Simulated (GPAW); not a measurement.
## Dielectric function and optical constants of BaTiO3

Wanted: where BaTiO3 starts to absorb, how strongly, and its refractive index.

Program: GPAW 26.7.0. Level of theory: DFT, LDA, plane-wave PAW (GPAW data sets), scalar-relativistic, RPA, optical limit. Results are calculated unless marked as measured.

### Step 1. The starting structure

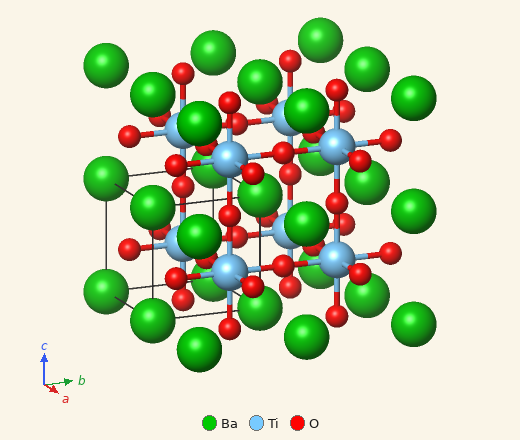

The starting structure, seen slightly off an axis (barium green, titanium blue, oxygen red). 2×2×2 cells are drawn. Some periodic images of atoms are drawn too.

### Step 2. Ground state

The self-consistent density comes first; it also tells whether there is a gap, which decides the occupations and the need for a Drude term.

This step: DFT, LDA, plane-wave PAW (GPAW data sets), scalar-relativistic, ground state (GPAW 26.7.0).

gs.py

```python
from ase import Atoms
from ase.dft.bandgap import bandgap
from gpaw import GPAW, PW, FermiDirac

atoms = Atoms(['Ba', 'Ti', 'O', 'O', 'O'],
              cell=[[3.999800000000, 0.000000000000, 0.000000000000],
                    [0.000000000000, 3.999800000000, 0.000000000000],
                    [0.000000000000, 0.000000000000, 4.018000000000]],
              scaled_positions=[[0.000000000000, 0.000000000000, 0.000000000000],
                                [0.500000000000, 0.500000000000, 0.500000000000],
                                [0.000000000000, 0.500000000000, 0.500000000000],
                                [0.500000000000, 0.000000000000, 0.500000000000],
                                [0.500000000000, 0.500000000000, 0.000000000000]],
              pbc=[True, True, True])
atoms.calc = GPAW(mode=PW(500), xc='LDA', kpts={'size': (6, 6, 6), 'gamma': True},
                  occupations=FermiDirac(0.05), maxiter=150, txt='gs.txt')
print('energy (eV)', atoms.get_potential_energy())
print('Fermi level (eV)', atoms.calc.get_fermi_level())
print('valence electrons', atoms.calc.get_number_of_electrons())
print('gap (eV)', bandgap(atoms.calc, output=None)[0])
print('direct gap (eV)', bandgap(atoms.calc, direct=True, output=None)[0])
atoms.calc.write('gs.gpw')
```

Run with:

```bash
$ OMP_NUM_THREADS=1 python gs.py
```

Numbers of over 12 decimals in the logs are rounded to 6 here.

The log of the run:

```text
__  _  _
 | _ |_)|_||  |
 |__||  | ||/\| - 26.7.0

Versions:
  Python: 3.12.14
  ASE:    3.29.0
  Numpy:  2.5.5
  Scipy:  1.18.1
  Libxc:  7.0.0

Input parameters:
  mode=PW(ecut=500.0),
  kpts=MonkhorstPack(size=(6, 6, 6), gamma=True),
  maxiter=150,
  occupations=Occupations(name='fermi-dirac', width=0.05, fixmagmom=False),
  xc=XC(name='LDA')

Diagonalizing LCAO Hamiltonian
Converting LCAO to pw mode
   .---------.
  /|         |
 * |         |
 |O|   Ti    |
 | |         |
 | .--O------.
 |/    O    /
 Ba--------*

Atoms  # Å, Bohr magnetons
|   | symbol |        x |        y |        z |    initial magnetic moments |
| 0 |     Ba | 0.000000 | 0.000000 | 0.000000 | ( 0.0000,  0.0000,  0.0000) |
| 1 |     Ti | 1.999900 | 1.999900 | 2.009000 | ( 0.0000,  0.0000,  0.0000) |
| 2 |      O | 0.000000 | 1.999900 | 2.009000 | ( 0.0000,  0.0000,  0.0000) |
| 3 |      O | 1.999900 | 0.000000 | 2.009000 | ( 0.0000,  0.0000,  0.0000) |
| 4 |      O | 1.999900 | 1.999900 | 0.000000 | ( 0.0000,  0.0000,  0.0000) |

Unit cell  # Å
| periodic |        x |        y |        z |  lengths |    angles |
|      yes | 3.999800 | 0.000000 | 0.000000 | 3.999800 | 90.000000 |
|      yes | 0.000000 | 3.999800 | 0.000000 | 3.999800 | 90.000000 |
|      yes | 0.000000 | 0.000000 | 4.018000 | 4.018000 | 90.000000 |

Number of symmetries: 16
Symmetry operations  # r_c * U_cc + t_c -> r_c
|    | kind |            matrix            |
|  0 |  E   |  1, 0, 0,  0, 1, 0,  0, 0, 1 |
|  1 |  σ   |  1, 0, 0,  0, 1, 0,  0, 0,-1 |
|  2 |  σ   |  1, 0, 0,  0,-1, 0,  0, 0, 1 |
|  3 |  C2  |  1, 0, 0,  0,-1, 0,  0, 0,-1 |
|  4 |  σ   |  0, 1, 0,  1, 0, 0,  0, 0, 1 |
|  5 |  C2  |  0, 1, 0,  1, 0, 0,  0, 0,-1 |
|  6 |  C4  |  0, 1, 0, -1, 0, 0,  0, 0, 1 |
|  7 |  S4  |  0, 1, 0, -1, 0, 0,  0, 0,-1 |
|  8 |  C4  |  0,-1, 0,  1, 0, 0,  0, 0, 1 |
|  9 |  S4  |  0,-1, 0,  1, 0, 0,  0, 0,-1 |
| 10 |  σ   |  0,-1, 0, -1, 0, 0,  0, 0, 1 |
| 11 |  C2  |  0,-1, 0, -1, 0, 0,  0, 0,-1 |
| 12 |  σ   | -1, 0, 0,  0, 1, 0,  0, 0, 1 |
| 13 |  C2  | -1, 0, 0,  0, 1, 0,  0, 0,-1 |
| 14 |  C2  | -1, 0, 0,  0,-1, 0,  0, 0, 1 |
| 15 |  i   | -1, 0, 0,  0,-1, 0,  0, 0,-1 |

BZ-sampling:
  Number of BZ points: 216
  Number of IBZ points: 40

  Monkhorst-Pack size: [6, 6, 6]
  Monkhorst-Pack shift: [0.083333, 0.083333, 0.083333]

K-points  # in reciprocal-cell coordinates
|     |                                coordinates |     weight |
|   0 | (  0.00000000,   0.00000000,   0.00000000) | 0.00462963 |
|   1 | (  0.00000000,   0.00000000,   0.16666667) | 0.00925926 |
|   2 | (  0.00000000,   0.00000000,   0.33333333) | 0.00925926 |
|   3 | (  0.00000000,   0.00000000,   0.50000000) | 0.00462963 |
|   4 | (  0.16666667,   0.00000000,   0.00000000) | 0.01851852 |
|   5 | (  0.16666667,   0.00000000,   0.16666667) | 0.03703704 |
|   6 | (  0.16666667,   0.00000000,   0.33333333) | 0.03703704 |
|   7 | (  0.16666667,   0.00000000,   0.50000000) | 0.01851852 |
|   8 | (  0.16666667,   0.16666667,   0.00000000) | 0.01851852 |
|   9 | (  0.16666667,   0.16666667,   0.16666667) | 0.03703704 |
| ... |                                            |            |
|  39 | (  0.50000000,   0.50000000,   0.50000000) | 0.00462963 |

Plane wave coefficients: 1647
Cutoff: 500.0 eV

Spin-components: 1 (collinear spins)
Bands:           28
Projectors:      27
Spin-degeneracy: 2
Datatype:        complex128

Parallelization:
  kpt:    1
  domain: 1
  band:   1

Density:
  Valence electrons: 40.0
  Components: 1
  Grid points: [21 21 21]
  Charge: 0.0  # |e|

Potential:
  Grid points: [21 21 21]

species:
  Ba:
    name:    Barium
    id:
    Z:       56.0
    valence: 10
    core:    46
    charge:  0.0  # [|e|]
    compensation charges:
      type: gauss
      rc: 0.37  # [Å]
      lmax: 2
    cutoffs:
      filter: 2.06  # [Å]
      core: 2.33  # [Å]
    projectors
    | kind |    occ | energy [eV] | rcut [Å] |
    |   5s |  2.000 |     -33.774 |    1.164 |
    |   6s |  2.000 |      -3.346 |    1.164 |
    |   5p |  6.000 |     -18.813 |    1.164 |
    |    p |        |       0.000 |    1.164 |
    |    d |        |       0.000 |    1.164 |
    |    d |        |      27.211 |    1.164 |

    Using partial waves for Ba as LCAO basis

  Ti:
    name:    Titanium
    id:
    Z:       22.0
    valence: 12
    core:    10
    charge:  0.0  # [|e|]
    compensation charges:
      type: gauss
      rc: 0.38  # [Å]
      lmax: 2
    cutoffs:
      filter: 2.23  # [Å]
      core: 1.02  # [Å]
    projectors
    | kind |    occ | energy [eV] | rcut [Å] |
    |   3s |  2.000 |     -62.257 |    1.270 |
    |   4s |  2.000 |      -4.593 |    1.270 |
    |   3p |  6.000 |     -38.791 |    1.058 |
    |   4p |  0.000 |      -1.536 |    1.058 |
    |   3d |  2.000 |      -4.463 |    1.058 |
    |    d |        |      22.748 |    1.058 |

    Using partial waves for Ti as LCAO basis

  O:
    name:    Oxygen
    id:
    Z:       8.0
    valence: 6
    core:    2
    charge:  0.0  # [|e|]
    compensation charges:
      type: gauss
      rc: 0.21  # [Å]
      lmax: 2
    cutoffs:
      filter: 1.17  # [Å]
      core: 0.83  # [Å]
    projectors
    | kind |    occ | energy [eV] | rcut [Å] |
    |   2s |  2.000 |     -23.752 |    0.688 |
    |   2p |  4.000 |      -9.195 |    0.598 |
    |    s |        |       3.459 |    0.688 |
    |    p |        |      18.016 |    0.598 |
    |    d |        |       0.000 |    0.619 |

    Using partial waves for O as LCAO basis

Reference energy: -250365.446817  # eV

eigensolver:
  PPCG
  Converge bands: occupied
  niter=2

density mixing:
  MSR1-Mixer
  Pratt-step length: 0.05
  Maximum mixing coefficient: 0.75
  Old densities: 10
  SVD Regularization: 0.005
  Good broyden scale: 1.0
  Trust region scale: 1.0
  Backstep threshold: 4.0
  History deletion threshold: 6.0
  Fourier metric: weight=20.0, sigma=0.015

occupation numbers:
  Fermi-Dirac:
    width: 0.0500  # eV

poisson solver:
  ecut: 4000.0  # eV

xc functional:
  name: None

convergence criteria:
- Maximum [total energy] change in last 3 cyles: 0.0005 eV / valence electron
- Maximum integral of absolute [dens]ity change: 0.0001 electrons / valence electron
- Maximum integral of absolute [eigenst]ate change: 4e-08 eV^2 / valence electron
maximum number of iterations: 150

SCF iterations
|iter     |      energy | eigst |  dens |
|iter:   1||  -47.478400 | -0.09 |       |
|iter:   2||  -45.821681 | -1.70 | -0.89 |
|iter:   3||  -42.713753 | -0.76 | -0.95 |
|iter:   4||  -42.463658 | -1.88 | -1.44 |
|iter:   5||  -42.402370 | -2.66 | -1.64 |
|iter:   6||  -42.397767 | -3.72 | -2.04 |
|iter:   7||  -42.397435c| -4.46 | -2.81 |
|iter:   8||  -42.397445c| -5.02 | -3.40 |
|iter:   9||  -42.397427c| -5.72 | -3.60 |
|iter:  10||  -42.397427c| -7.08 | -4.01c|
|iter:  11||  -42.397426c| -7.96c| -4.45c|

Converged in 11 steps
SCF loop duration: 37.099 s (3.373 s/step)
Energy contributions relative to reference atoms: (reference = -250365.446817)

Energy contributions:
  Kinetic:          28.319342
  Coulomb:         -30.720767
  Zero:              0.163723
  External:          0.000000
  Xc:              -40.159724
  Entropy:          -0.000000
  Spinorbit:         0.000000
  ----------------------------
  Free energy:     -42.397426
  Extrapolated:    -42.397426

dipole moment: (-35.365390, -35.365390, -35.526718)  # |e|*Ang

Fermi level: 8.131
Eigenvalues  # (at kpt = [0.000, 0.000, 0.000])
| band index |      eig [eV] | occ [0-2] |
|          0 |       -48.676 |     2.000 |
|        ... |               |           |
|         12 |         4.963 |     2.000 |
|         13 |         4.963 |     2.000 |
|         14 |         6.151 |     2.000 |
|         15 |         6.165 |     2.000 |
|         16 |         6.165 |     2.000 |
|         17 |         7.136 |     2.000 |
|         18 |         7.139 |     2.000 |
|         19 |         7.139 |     2.000 |
|         20 |         8.960 |     0.000 |
|         21 |         8.960 |     0.000 |
|         22 |         8.968 |     0.000 |
|         23 |        11.218 |     0.000 |
|         24 |        11.252 |     0.000 |
|         25 |        12.178 |     0.000 |
|         26 |        12.224 |     0.000 |
|         27 |        14.437 |     0.000 |

Gap: 1.683 eV
Transition (v -> c):
  (s=0, k=39, n=19, [0.50, 0.50, 0.50]) -> (s=0, k=0, n=20, [0.00, 0.00, 0.00])
Direct/indirect transitions are different
Direct gap: 1.821 eV
Transition at: (s=0, k=0, n=19, [0.00, 0.00, 0.00])

--- standard output ---
energy (eV) -42.397426
Fermi level (eV) 8.131194
valence electrons 40.0
gap (eV) 1.682705
direct gap (eV) 1.820933
```

Wall time 40 s (1 thread of Arm Neoverse V1, shared host); peak memory 0.18 GiB.

Read-outs, printed or worked out from the files:

| Property | Result |
| --- | --- |
| energy | -42.40 eV |
| Fermi energy | 8.131 eV |
| gap on the k-mesh | 1.683 eV |
| direct gap on the mesh | 1.821 eV |
| electrons | 40 |

There is a gap, 1.68 eV on this mesh (points off the mesh can give less), so no carriers' term is needed.

### Step 3. Bands for the response

At the fixed density, many empty bands are solved on the mesh of the response, since the spectrum sums over them.

This step: DFT, LDA, plane-wave PAW (GPAW data sets), scalar-relativistic, bands at fixed density (GPAW 26.7.0).

nscf.py

```python
from ase.dft.bandgap import bandgap
from gpaw import GPAW, FermiDirac

calc = GPAW('gs.gpw').fixed_density(kpts={'size': (8, 8, 8), 'gamma': True}, nbands=49, convergence={'bands': 43},
                                    occupations=FermiDirac(0.001), txt='nscf.txt')
print('gap (eV)', bandgap(calc, output=None)[0])
print('direct gap (eV)', bandgap(calc, direct=True, output=None)[0])
print('top band over the Fermi level (eV)', min(calc.get_eigenvalues(kpt=k)[42] for k in range(len(calc.get_ibz_k_points()))) - calc.get_fermi_level())
calc.write('full.gpw', mode='all')
```

Run with:

```bash
$ OMP_NUM_THREADS=1 python nscf.py
```

The log of the run:

```text
Diagonalizing LCAO Hamiltonian
Converting LCAO to pw mode
convergence criteria:
- Maximum integral of absolute [eigenst]ate change: 4e-08 eV^2 / valence electron
maximum number of iterations: 150

SCF iterations
|iter     |      energy | eigst |  dens |
|iter:   1||             | +3.01 |       |
|iter:   2||             | +1.83 |       |
|iter:   3||             | +0.83 |       |
|iter:   4||             | -0.51 |       |
|iter:   5||             | -1.62 |       |
|iter:   6||             | -2.92 |       |
|iter:   7||             | -4.00 |       |
|iter:   8||             | -5.26 |       |
|iter:   9||             | -6.31 |       |
|iter:  10||             | -7.35 |       |
|iter:  11||             | -7.98c|       |
SCF steps: 11
  __  _  _
 | _ |_)|_||  |
 |__||  | ||/\| - 26.7.0

Versions:
  Python: 3.12.14
  ASE:    3.29.0
  Numpy:  2.5.5
  Scipy:  1.18.1
  Libxc:  7.0.0

Input parameters:
  mode=PW(ecut=500.0),
  convergence={'bands': 43},
  gpts=array([21, 21, 21]),
  kpts=MonkhorstPack(size=(8, 8, 8), gamma=True),
  maxiter=150,
  nbands=49,
  occupations=Occupations(name='fermi-dirac', width=0.001, fixmagmom=False),
  parallel={},
  xc=XC(name='LDA')

--- standard output ---
gap (eV) 1.682705
direct gap (eV) 1.820933
top band over the Fermi level (eV) 19.936574
```

Elapsed: 2 min, on 1 thread; peak memory 0.29 GiB.

### Step 4. Dielectric function, RPA

Transitions between filled and empty bands, summed over the zone, give the optical response, so mesh, band count and broadening shape it.

The induced potential is part of this response.

This step: DFT, LDA, plane-wave PAW (GPAW data sets), scalar-relativistic, RPA, optical limit (GPAW 26.7.0).

df.py

```python
from gpaw.response.df import DielectricFunction

df = DielectricFunction('full.gpw', frequencies={'type': 'nonlinear', 'domega0': 0.03, 'omega2': 8},
                        ecut=30,
                        eta=0.15,
                        nbands=43,
                        txt='df.txt')
for direction in ['x', 'z']:
    df.get_dielectric_function(xc='RPA', direction=direction, filename=f'df_{direction}.csv')
```

Run with:

```bash
$ OMP_NUM_THREADS=1 python df.py
```

The log of the run:

```text
Using integrator: PointIntegrator
NonLinearFrequencyDescriptor(from 0.000 to 79.533 eV, 519 points)
Nonperiodic BCs:  [False False False]
Using integrator: PointIntegrator
NonLinearFrequencyDescriptor(from 0.000 to 79.533 eV, 519 points)
Nonperiodic BCs:  [False False False]

Calculating chi0 body with:
    Ground state adapter containing:
    Number of spins: 1
    Number of kpoints: 512
    Number of irreducible kpoints: 75
    Number of completely occupied states: 20
    Number of partially occupied states: 20

    Linear response parametrization:
    q_c: [0.0, 0.0, 0.0]
    Number of frequency points: 519
    Planewave cutoff: 30.0
    Number of bands: 43
    Number of planewaves: 27
    Broadening (eta): 0.15

Integrating chi0 body.

Symmetries of q_c:
    Direct symmetries (Uq -> q): 16
    Indirect symmetries (TUq -> q): 0
In total 16 allowed symmetries.

75 groups of equivalent kpoints. 85.3515625% reduction.

Integral kind: spectral function

Calculating chi0 optical extensions with:
    Ground state adapter containing:
    Number of spins: 1
    Number of kpoints: 512
    Number of irreducible kpoints: 75
    Number of completely occupied states: 20
    Number of partially occupied states: 20

    Linear response parametrization:
    Number of frequency points: 519
    Planewave cutoff: 30.0
    Number of bands: 43
    Number of planewaves: 27
    Broadening (eta): 0.15
Integrating chi0 head and wings.

Symmetries of q_c:
    Direct symmetries (Uq -> q): 16
    Indirect symmetries (TUq -> q): 0
In total 16 allowed symmetries.

75 groups of equivalent kpoints. 85.3515625% reduction.

Integral kind: spectral function wings
```

Elapsed: 23 s, on 1 thread; peak memory 0.3 GiB.

This step gave:

- electronic dielectric constant ε∞, mean over x, y and z (by symmetry where fewer were run): 6.330
- main peak of Im epsilon, first axis: 3.953 eV
- centre of weight of the strongest loss peak in the window: 12.99 eV

The Im ε has structure finer than the step of the table below, so its rows give means over 2 eV, whole bins alone (the curve runs from 0 to 19.9 eV). Peaks (eV: height): E ∥ x 3.9: 7.48, 7.3: 4.95, 9.0: 4.90; E ∥ z 4.0: 7.27, 7.2: 4.96, 9.0: 4.91.

Values under the direct gap are tails of Lorentzian lines. Im ε against photon energy; means over each step:

```tsv
photon energy (eV)	E ∥ x	E ∥ z
2	1.27	1.27
4	5.50	5.45
6	3.31	3.33
8	4.44	4.38
10	3.70	3.69
12	1.84	1.86
14	1.01	1.01
16	1.35	1.34
18	1.72	1.73
```

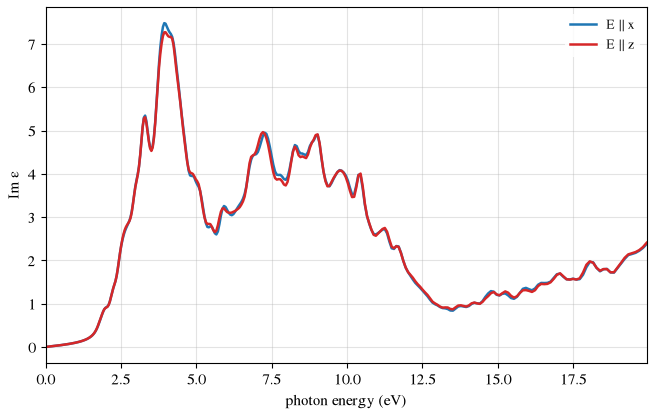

Im ε against photon energy.

Table of Re ε by photon energy:

```tsv
photon energy (eV)	E ∥ x	E ∥ z
0	6.34	6.32
1	6.63	6.61
2	7.74	7.71
3	8.34	8.29
4	4.98	5.03
5	2.28	2.32
6	3.33	3.33
7	3.44	3.49
8	2.49	2.54
9	1.06	1.10
10	0.213	0.201
11	-0.141	-0.0943
12	-0.473	-0.435
13	0.218	0.216
14	0.937	0.921
15	1.10	1.12
16	1.30	1.29
17	1.33	1.37
18	1.40	1.38
19	1.37	1.39
```

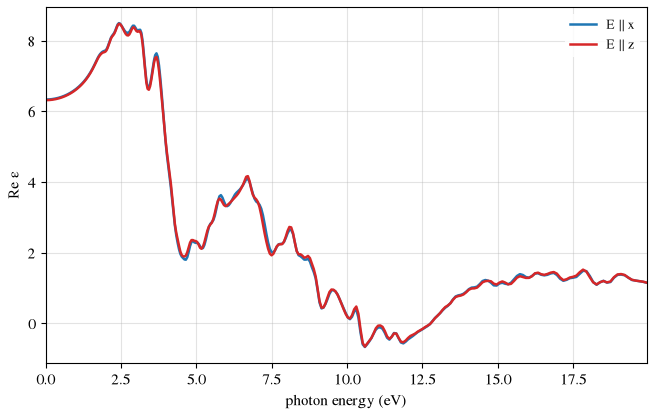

Re ε, plotted against photon energy.

Table of refractive index n and extinction k by photon energy:

```tsv
photon energy (eV)	n, E ∥ x	k, E ∥ x	n, E ∥ z	k, E ∥ z
0	2.52	0	2.51	0
2	2.79	0.163	2.78	0.163
4	2.64	1.41	2.63	1.38
6	1.99	0.801	1.99	0.788
8	1.89	1.03	1.88	1.00
10	1.43	1.36	1.42	1.35
12	0.821	1.07	0.830	1.06
14	1.06	0.440	1.06	0.447
16	1.26	0.534	1.25	0.521
18	1.37	0.696	1.37	0.709
```

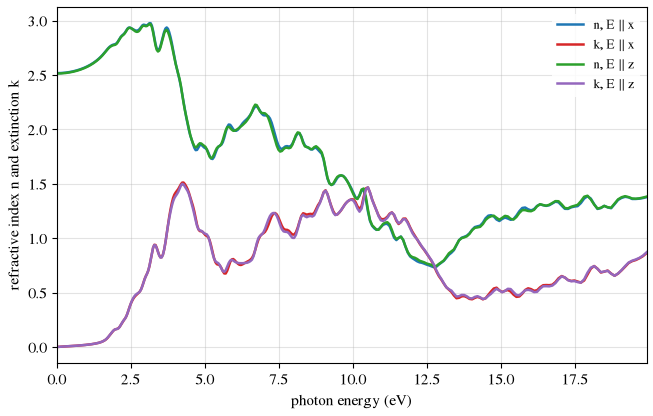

Refractive index n and extinction k against photon energy.

The loss function −Im 1/ε at q → 0 has structure finer than the step of the table below, so its rows give means over 2 eV, whole bins alone (the curve runs from 0 to 19.9 eV). Peaks (eV: height): E ∥ x 13.0: 0.990; E ∥ z 13.0: 0.979.

Values under the direct gap are tails of Lorentzian lines. Table of loss function −Im 1/ε at q → 0 by energy loss; means over each step:

```tsv
energy loss (eV)	E ∥ x	E ∥ z
2	0.0176	0.0178
4	0.110	0.110
6	0.154	0.154
8	0.179	0.181
10	0.271	0.272
12	0.593	0.586
14	0.607	0.607
16	0.385	0.385
18	0.375	0.371
```

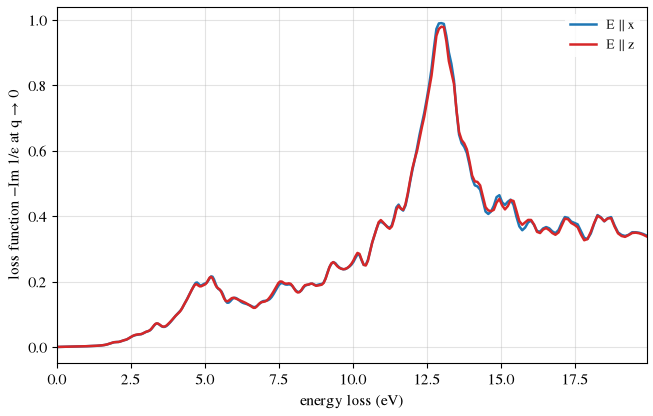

Loss function −Im 1/ε at q → 0 against energy loss.

The Im ε, E ∥ x has structure finer than the step of the table below, so its rows give means over 1 eV, whole bins alone (the curve runs from 0 to 19.9 eV). Peaks (eV: height): without local fields 3.9: 7.63, 9.0: 5.14, 18.2: 4.67; with local fields 3.9: 7.48, 7.3: 4.95, 9.0: 4.90.

Values under the direct gap are tails of Lorentzian lines. Im ε, E ∥ x against photon energy; means over each step:

```tsv
photon energy (eV)	without local fields	with local fields
1	0.116	0.112
2	1.03	0.982
3	4.03	3.83
4	6.54	6.48
5	3.55	3.76
6	2.90	3.03
7	4.23	4.37
8	4.26	4.20
9	4.59	4.37
10	4.17	3.87
11	2.90	2.76
12	1.88	1.83
13	1.07	0.999
14	1.00	0.959
15	1.38	1.21
16	2.03	1.32
17	2.77	1.58
18	4.11	1.76
19	3.92	1.91
```

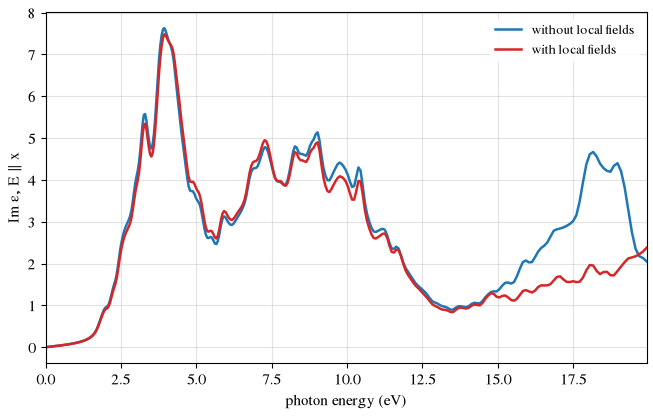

Im ε, E ∥ x, plotted against photon energy.

At chosen wavelengths:

```tsv
wavelength (nm)	n x	k x	R (%) x	1/α x	n z	k z	R (%) z	1/α z
1550	2.55	0.014	19.1	8.6 µm	2.55	0.014	19.1	8.6 µm
633	2.78	0.158	22.3	319 nm	2.78	0.158	22.3	318 nm
532	2.90	0.269	24.1	157 nm	2.89	0.269	24.0	157 nm
405	2.96	0.677	26.6	48 nm	2.95	0.676	26.5	48 nm
308	2.60	1.420	30.6	17 nm	2.60	1.389	30.2	18 nm
248	1.83	1.037	19.4	19 nm	1.85	1.044	19.7	19 nm
193	2.09	0.782	17.8	20 nm	2.08	0.774	17.5	20 nm
```

Below the direct gap, k and the depth come from the tails of the Lorentzian lines, not from transitions.

Rows near the edge hang on the gap, which this functional as a rule makes too small, and phonon-assisted absorption is left out.

### Step 5. Outcome

| Quantity | Value |
| --- | --- |
| electronic dielectric constant ε∞, mean over x, y and z (by symmetry where fewer were run) (RPA) | 6.33 |
| main peak of Im epsilon, first axis | 3.95 eV |
| centre of weight of the strongest loss peak in the window, first axis | 13.0 eV |

What this shows: At this level (LDA, RPA) BaTiO3 has a mean ε∞ = 6.33 and n = 2.55 at 1550 nm (E ∥ x), and Im ε peaks at 4.0 eV (E ∥ x). On the mesh the gap is 1.68 eV and the least direct gap 1.82 eV, so on this mesh the band edges lie at different points. Local fields change the static value along x from 6.50 to 6.34 (-3 %). Distinct maxima of Im ε, read by a parabola through the highest points, lie at 3.29 eV (5.3), 3.95 eV (7.5), 7.28 eV (5.0) and 9.00 eV (4.9) for E ∥ x. The static values by axis are 6.34 (x), 6.32 (z). Excitons and phonon-assisted transitions are missing; LDA gaps are as a rule too small, which pulls the onset down and ε∞ up. Spin-orbit coupling is left out although heavy atoms are present. The sum runs over mesh points, so small or evenly spaced maxima can still be ripples of the mesh. The curves end at 20 eV, about where the summed bands run out. In this version of GPAW the matrix elements of the optical limit are incomplete, which can lower ε − 1 by up to a tenth where first-row anions or d states rule, and shift it by more in d metals.

[Machine, clock and banner lines and Python warnings are left out of the logs.]

[Logs are printed without paths, hosts, clocks, repeated set-up lines and the standing remarks that a program may print on its own settings, such as how far it seeks lower states.]

[Hosts, paths, dates, database ids (printed as entryN), source tags and the programs' standing remarks are cut or masked in the printed files.]
